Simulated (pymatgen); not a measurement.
# Which form of NH₄Br?

NH₄Br is shown here in two structures: cubic P4̄3m with a = 4.000 Å, and tetragonal P4/nmm with a = 5.826 Å and c = 4.136 Å. Both are simulations from the crystal structure: Co Kα radiation (1.7903 Å), from 10° to 80°, kinematic theory, B factors of 1.2 to 2.9 Å². Lines under 0.5 % of the strongest are left out.

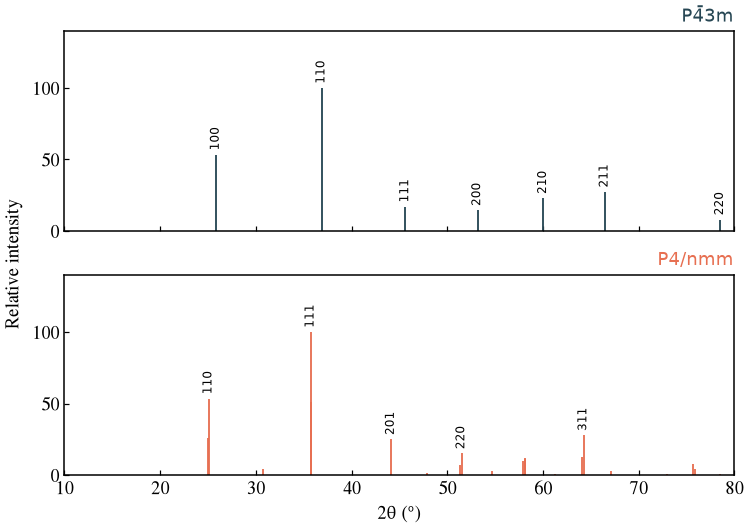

A line at 36.90° (100 %) points to P4̄3m: P4/nmm has none within 0.6° of it. A line at 35.72° (100 %) points to P4/nmm: P4̄3m has none within 0.6° of it. The P4̄3m form takes 10.7 Å³ an atom, the P4/nmm form 11.7 Å³. The simulation doesn't tell which of the two is stable.

Measured cost of the runs behind these results (pymatgen, X-ray powder pattern, H4BrN): 2 runs, 1.3 s each, on 1 thread of Arm Neoverse V2, shared host.
